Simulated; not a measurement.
CsGeCl$_{3}$. A set of calculations on one system.

Space group R3m. The cell comes from a database of computed structures, not from a measurement.

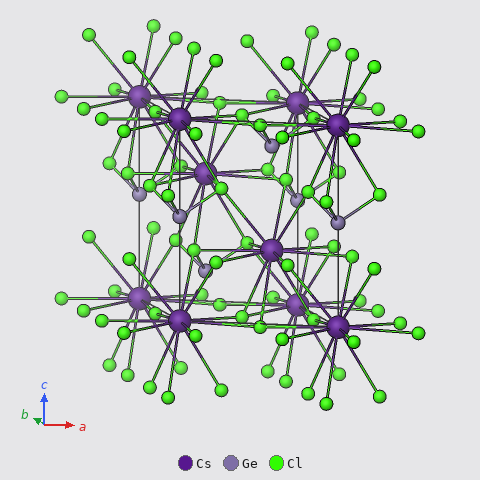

The conventional cell.

```cif
data_structure
_symmetry_space_group_name_H-M 'P 1'
_symmetry_Int_Tables_number 1
_cell_length_a 7.6936
_cell_length_b 7.6936
_cell_length_c 9.5349
_cell_angle_alpha 90.000
_cell_angle_beta 90.000
_cell_angle_gamma 120.000
_cell_volume 488.78
loop_
_atom_site_label
_atom_site_type_symbol
_atom_site_fract_x
_atom_site_fract_y
_atom_site_fract_z
_atom_site_occupancy
Cs1 Cs 0.66667 0.33333 0.33174 1
Cs2 Cs 0.33333 0.66667 0.66507 1
Cs3 Cs 0.00000 0.00000 0.99840 1
Ge1 Ge 0.33333 0.66667 0.18220 1
Ge2 Ge 0.00000 0.00000 0.51553 1
Ge3 Ge 0.66667 0.33333 0.84887 1
Cl1 Cl 0.18269 0.36538 0.31402 1
Cl2 Cl 0.84936 0.69872 0.64735 1
Cl3 Cl 0.51602 0.03205 0.98069 1
Cl4 Cl 0.18269 0.81731 0.31402 1
Cl5 Cl 0.84936 0.15064 0.64735 1
Cl6 Cl 0.51602 0.48398 0.98069 1
Cl7 Cl 0.63462 0.81731 0.31402 1
Cl8 Cl 0.30128 0.15064 0.64735 1
Cl9 Cl 0.96795 0.48398 0.98069 1
```

These are results of DFT LDA, scalar-relativistic, plane waves, PAW, not measurements.

Core electrons are frozen (PAW), so the maps are meaningful between the atoms, not at the nuclei.

### 1. Bonding charge

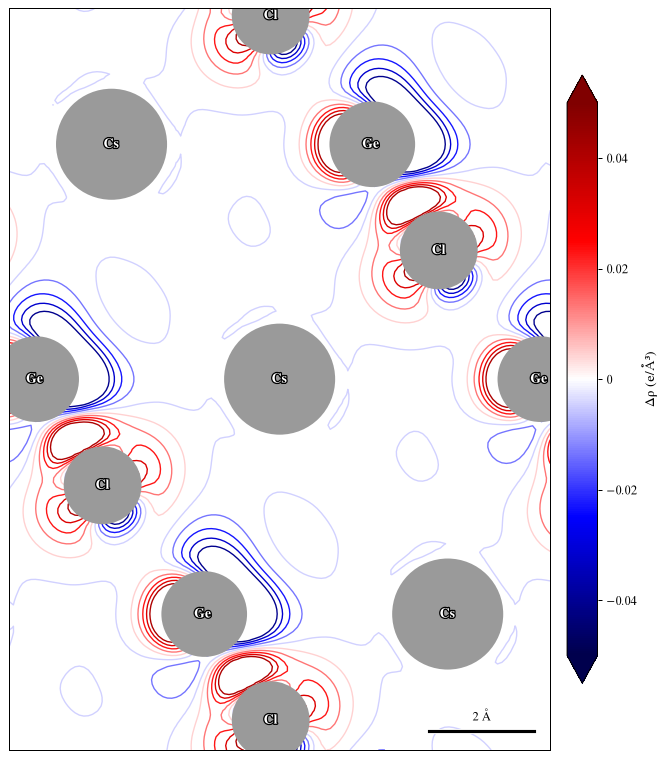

Bonding charge density, ρ(crystal) − Σ ρ(neutral atoms): a map on the (110) plane of the conventional cell, with grey discs over the atomic cores. Cores are masked to 1.0 Å (Cs), 0.8 Å (Ge) and 0.7 Å (Cl).

Q: Where does charge go when the atoms form this crystal?

A: Cl–Ge (2.37 Å): Δρ is +0.07 e/Å³ at the midpoint, with a peak of 0.09 e/Å³ 1.0 Å from Cl: bond charge of a polar bond.
- Over the whole cell, outside the masked cores, the largest gain, 0.09 e/Å³, lies 1.0 Å from a chlorine nucleus and 1.4 Å from a germanium one, and the largest loss, 0.09 e/Å³, lies 0.9 Å from a germanium nucleus.
- The rearranged charge, half the integral of |Δρ|, is about 0.15 e an atom.
- Bader charges: Cs +0.88, Ge +1.06 and Cl −0.65 e.

### 2. States by energy

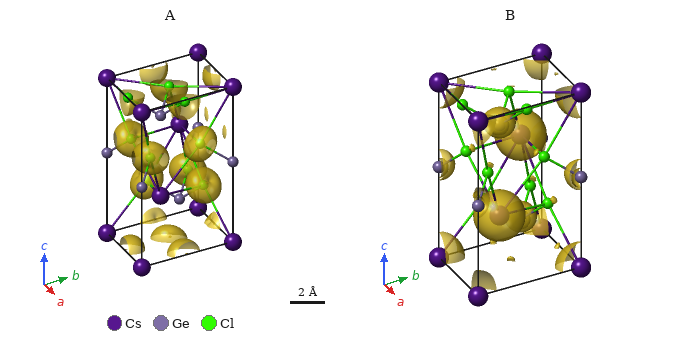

CsGeCl$_{3}$: densities of the states in two energy windows, as isosurfaces (each at a level of its own) in the conventional cell.

Q: The windows, about the valence-band maximum, are −8.9 to −7.2 eV and −3.3 to −1.7 eV. Which panel shows which?

A: Panel A: −3.3 to −1.7 eV, the middle third of the upper valence band, mainly Cl 3p (95 %).
Panel B: −8.9 to −7.2 eV, a separate group of bands, mainly Cs 5p (75 %), Ge 4s (15 %) and Cl 3p (10 %).
The characters are Löwdin shares on a minimal set of atomic orbitals.

### 3. Another level of theory

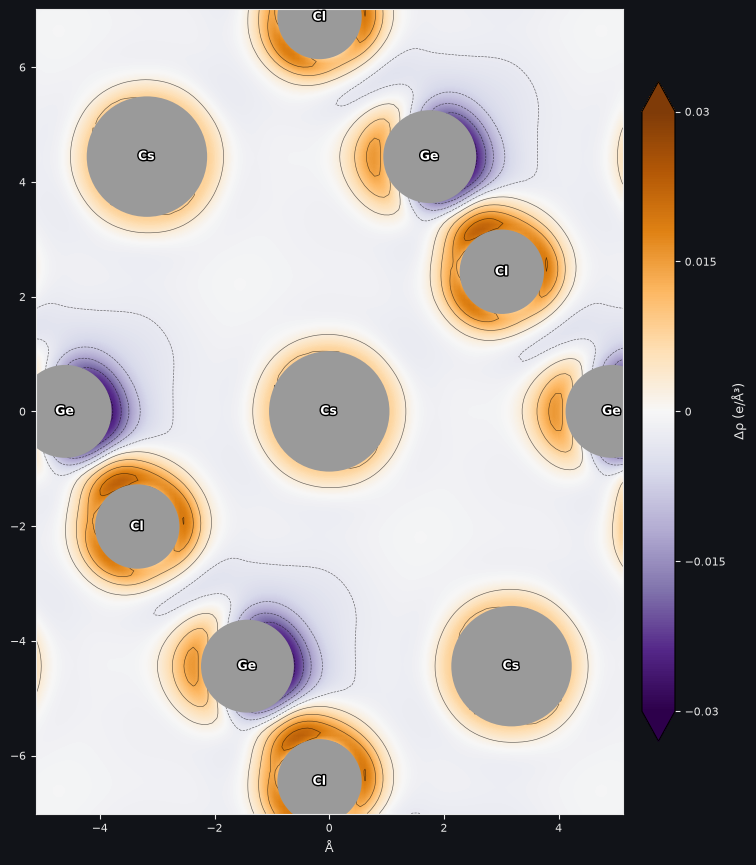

CsGeCl$_{3}$: difference of two self-consistent densities at the same geometry, ρ(r2SCAN) − ρ(LDA), on the (110) plane of the conventional cell. Grey discs cover the cores, where the PAW densities can't be compared. Cores are masked to 1.0 Å (Cs), 0.8 Å (Ge) and 0.7 Å (Cl).

Both runs: unnamed code, scalar-relativistic, plane waves and PAW, same cutoff, k-points and PAW files (made with PBE).

Q: How does the change of level move the electrons?

A: Against LDA, and outside the masked cores, the largest gain, 0.02 e/Å³, lies 0.8 Å from a chlorine nucleus, and the largest loss lies at the edge of the masked core of Ge. Bader charges are Cs +0.88, Ge +1.06 and Cl −0.65 e with LDA and Cs +0.90, Ge +1.15 and Cl −0.68 e with r2SCAN. At this volume the pressure is −2 GPa with LDA and 0 GPa with r2SCAN. The gap on the mesh is 1.97 eV with LDA and 2.41 eV with r2SCAN.

### 4. Doping

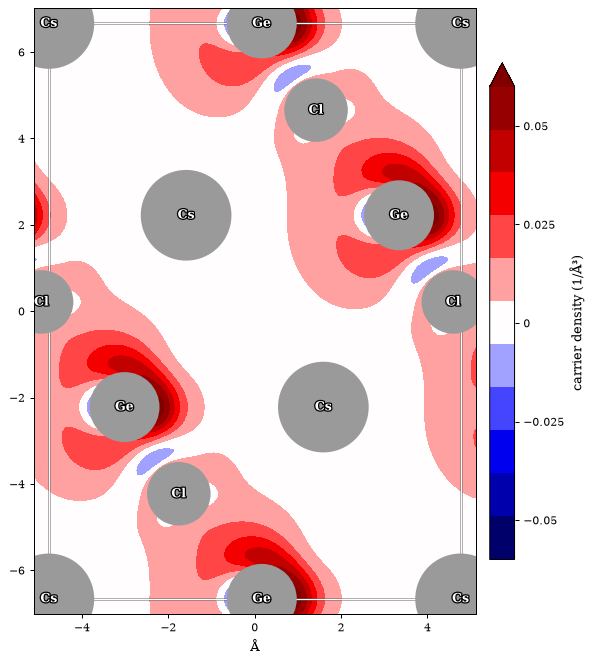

Where the extra electron sits when 0.2 electron is added to the 5-atom cell of the calculation (uniform compensating background, atoms fixed); the change of density for each carrier, counted positive where the carrier is: a map on the (110) plane of the conventional cell, with grey discs over the atomic cores. Cores are masked to 1.0 Å (Cs), 0.8 Å (Ge) and 0.7 Å (Cl).

Q: On which atoms does the carrier sit?

A: Summed over atomic cells sized by the Bader volumes, the added electron divides as Cl about 65 %, Ge about 25 % and Cs about 10 %; the most favoured element is Ge, which fills 10 % of the volume.
Over the whole cell, outside the cores, it is densest at the edge of the masked core of Ge.
The counter-flow of charge adds up to under 0.1 e for each carrier.
These are shares of the net change, screening included; the states that take the carrier can be more concentrated.

### 5. Taking out a sublattice

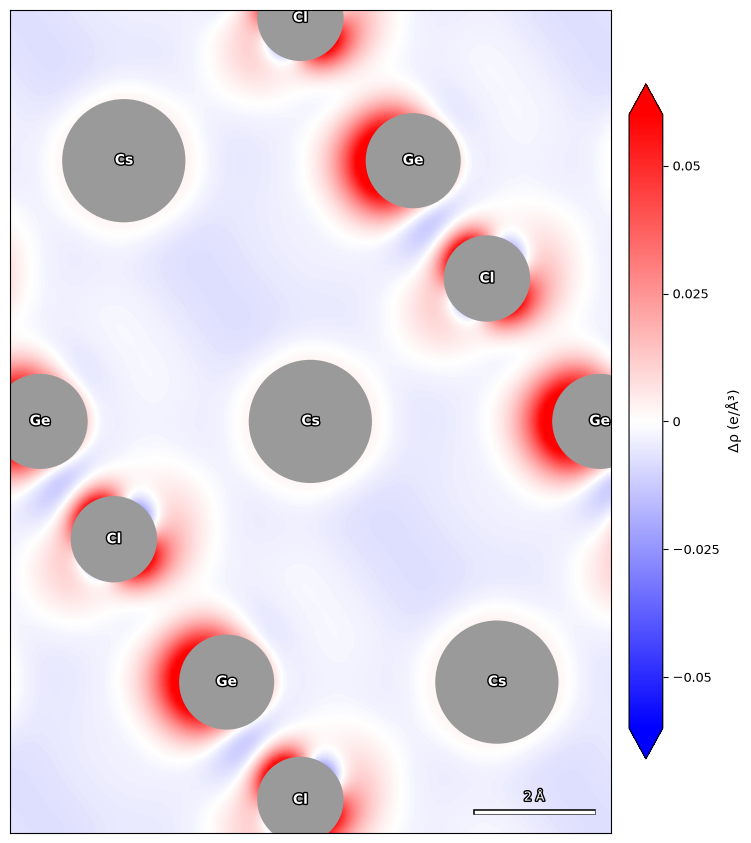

Density of the crystal less the densities of its Cs sublattice and of the rest (Ge and Cl), each computed alone with the atoms in place (the rest with spin, the Cs sublattice without): a map on the (110) plane of the conventional cell, with grey discs over the atomic cores. Cores are masked to 1.0 Å (Cs), 0.8 Å (Ge) and 0.7 Å (Cl).

Q: How does charge move when the Cs sublattice is put in?

A: Over the whole cell, outside the masked cores, the largest gain lies at the edge of the masked core of Ge, and the largest loss lies at the edge of the masked core of Cl.
- About 0.4 e is rearranged for each Cs atom.
- By Bader's partition Cs carries +0.88 e, so it gives electrons to the rest.

Q: How much energy binds the Cs sublattice to the rest, with both frozen?

A: E(crystal) − E(Cs sublattice) − E(rest) is −5.4 eV for each Cs atom (negative: bound). The references are the frozen sublattices, not the elements, so this isn't a formation energy. A moment in a sublattice run without spin would make it less negative.

### 6. Putting it together

The electron favours Ge (25 % of it on 10 % of the volume), in line with the bottom of the conduction band, which is mainly Ge 4p. A carrier enters the states at the band edge, and screening then spreads part of it over the cell.

Run times: 21 s (base cell), 5.9 s (state densities), 24 s (r2SCAN), 21 s (electron), 28 s (the rest) and 3.7 s (sublattice Cs), on 2 threads of Intel(R) Xeon(R) Platinum 8488C (Sapphire Rapids), on a shared host.
